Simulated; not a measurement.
# BaMn₂P₂: crystal structure

BaMn₂P₂ in the tetragonal space group I4/mmm; a = 3.712 Å and c = 12.412 Å. The picture shows the structure after relaxing cell and atoms with PBEsol with D3(BJ) dispersion.

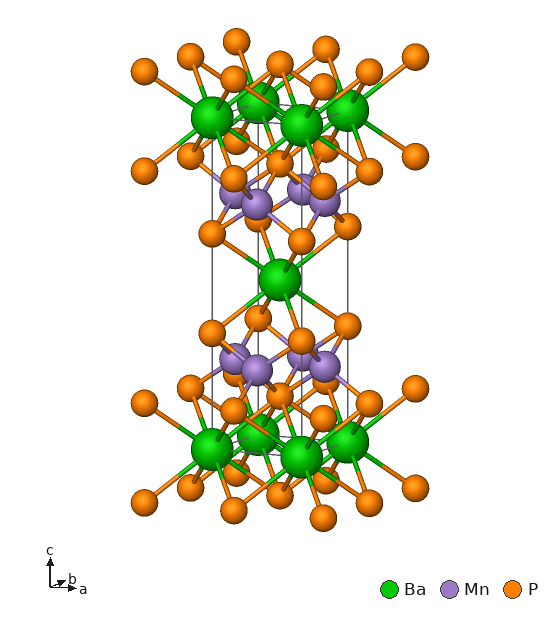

The frame is the conventional cell. Atoms beyond the cell are drawn where they complete the neighbours of those inside.

## Read from the plot

1. By how many P atoms is Ba surrounded, and in which shape?
2. By how many P atoms is Mn surrounded, and in which shape?
3. And seen from P: to which atoms is it bound?

## Answers

1. Eight P, at the corners of a regular cube, 3.22 Å away.
2. Four P, at the corners of a tetrahedron, 2.23 Å away.
3. To four Ba and four Mn.

Cost of the run (cell relaxation, PBEsol+D3(BJ), spin-polarised, BaMn2P2, 5 atoms, k-mesh 16×16×16, cutoff 420 eV): 13 min of wall time on 4 threads of Intel Xeon at 2.50GHz (Skylake/Cascade Lake), shared host.
